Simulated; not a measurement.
**SbH₂+ (triplet): inputs that go wrong at scale of all distances = 0.889**

3 inputs are run for SbH₂+ (triplet) as typed; the log has to tell whether the result can be used and what must change.

The runs use an electronic-structure code, Gaussian basis; the settings change from run to run.

23 further runs of the same task are left out: 19 that didn't finish, 4 set aside as unsound or not needed.

**1. The geometry**

The geometry derives from a PBE0/def2-TZVP stationary point (not a proven minimum). All distances are scaled together. No spin-orbit coupling is included. Elements past krypton take def2 core potentials.

3 atoms, charge 1, spin multiplicity 3.

Atoms are counted from 1 here; the program's logs count them from 0.

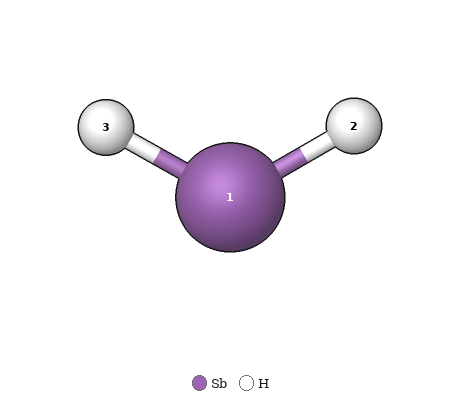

The structure; antimony purple, hydrogen white; atoms are numbered from 1 in the order of the file.

**2. Attempt 1**

in.yaml

```yaml
crystal:
  periodic: [false, false, false]
  atoms:
    - {symbol: Sb, position_ang: [0.000000, -0.012124, 0.000000]}
    - {symbol: H, position_ang: [0.000000, 0.732306, -1.305766]}
    - {symbol: H, position_ang: [0.000000, 0.732306, 1.305766]}
basis:
  gaussian: {orbitals: def2-SVP}
total_charge: 1
magnetization: {spin_polarized: false, initial_magnetization: 2}
correlation: {active_space: {window: {electrons: 2, orbitals: 3}, states: [{multiplicity: 3, weights: [0.5, 1, 1, 1]}], root: 1}}
```

Command:

```bash
dft run in.yaml --threads 1 --pin off --events-out ev --progress --plain --max-ram 2393MiB
```

Log:

```text
Functional definition: HF
  name "HF"
  cite "Fock, Z. Phys. 61, 126 (1930) doi:10.1007/BF01340294"
  parent pbe
  exchange = exact_x
  correlation = 0
770 factors; integrals over basis functions are off by at most 1.9e-7 eV
mean field evaluation 1: about -6531.5394 eV, gradient 7.4e0 eV
mean field evaluation 2: about -6531.5474 eV, gradient 7.4e0 eV
mean field evaluation 4: about -6531.9841 eV, gradient 4.6e-1 eV
mean field evaluation 8: about -6531.9868 eV, gradient 1.2e-3 eV
mean field -6531.98681350 eV, -240.0460878564 hartree, gradient 4.0e-7 eV, S^2 2.000000; 0 other end points of the search recorded, 0 dependent functions left out
reference -6531.98681350 eV, -240.0460878564 hartree; 13, 11 occupied and 23, 25 virtual orbitals, 770 factors
Error: 4 states are sought, and the space of determinants holds 3 states of this symmetry and spin
```

Wall time 2.8 s (1 thread of Intel Xeon at 2.50GHz, shared host).

Diagnosis: The run stopped with an error. It says: «4 states are sought, and the space of determinants holds 3 states of this symmetry and spin». Cure: ask for fewer states or enlarge the space.

**3. Attempt 2**

in.yaml

```yaml
crystal:
  periodic: [false, false, false]
  atoms:
    - {symbol: Sb, position_ang: [0.000000, -0.012124, 0.000000]}
    - {symbol: H, position_ang: [0.000000, 0.732306, -1.305766]}
    - {symbol: H, position_ang: [0.000000, 0.732306, 1.305766]}
basis:
  gaussian: {orbitals: def2-SVP}
total_charge: 1
magnetization: {spin_polarized: false, initial_magnetization: 2}
correlation: {method: fic_mrcisd_q, electrons: valence, active_space: {window: {electrons: 2, orbitals: 1}}}
```

The command is unchanged.

Log:

```text
Functional definition: HF
  name "HF"
  cite "Fock, Z. Phys. 61, 126 (1930) doi:10.1007/BF01340294"
  parent pbe
  exchange = exact_x
  correlation = 0
436 factors; integrals over basis functions are off by at most 4.4e-4 eV
mean field evaluation 1: about -6531.5396 eV, gradient 7.4e0 eV
mean field evaluation 2: about -6531.5473 eV, gradient 7.4e0 eV
mean field evaluation 4: about -6531.9839 eV, gradient 4.6e-1 eV
mean field evaluation 8: about -6531.9868 eV, gradient 1.2e-3 eV
mean field -6531.98675210 eV, -240.0460856001 hartree, gradient 4.2e-7 eV, S^2 2.000000; 0 other end points of the search recorded, 0 dependent functions left out
reference -6531.98675210 eV, -240.0460856001 hartree; 13, 11 occupied and 23, 25 virtual orbitals, 436 factors
Error: 2 electrons in 1 orbitals form no window around the highest filled level of the reference
```

Wall time 1.9 s (1 thread of Intel Xeon at 2.50GHz, shared host).

Diagnosis: The run stopped with an error. The active window can't be built from these electrons and orbitals. Cure: choose counts that fit the spin, the electrons and the basis.

**4. Attempt 3**

in.yaml

```yaml
crystal:
  periodic: [false, false, false]
  atoms:
    - {symbol: Sb, position_ang: [0.000000, -0.012124, 0.000000]}
    - {symbol: H, position_ang: [0.000000, 0.732306, -1.305766]}
    - {symbol: H, position_ang: [0.000000, 0.732306, 1.305766]}
basis:
  gaussian: {orbitals: def2-SVP}
total_charge: 1
magnetization: {spin_polarized: false, initial_magnetization: 2}
hamiltonian: {xc: pbe}
correlation: {active_space: {window: {electrons: 4, orbitals: 4}}}
```

Same command.

Log:

```text
Error: invalid value for `correlation.active_space`: it starts from restricted Hartree–Fock orbitals; set hamiltonian.xc: hf without magnetization.spin_polarized
```

Wall time 0.04 s (1 thread of Intel Xeon at 2.50GHz, shared host).

Diagnosis: The run was refused. An active space is asked on a functional's orbitals. Fix: start from Hartree-Fock.

**5. Summary**

```tsv
attempt	level	ended	cause	time
1	CASSCF(2,3)/def2-SVP	stopped by an error	4 states are sought, and the space of determinants holds 3 states of this symmetry and spin	2.8 s
2	MRCISD+Q(2,1)/def2-SVP	stopped by an error	the active window can't be built from these electrons and orbitals	1.9 s
3	CASSCF(4,4)/def2-SVP	refused	an active space is asked on a functional's orbitals	0.04 s
```

2 stopped by an error, 1 refused.
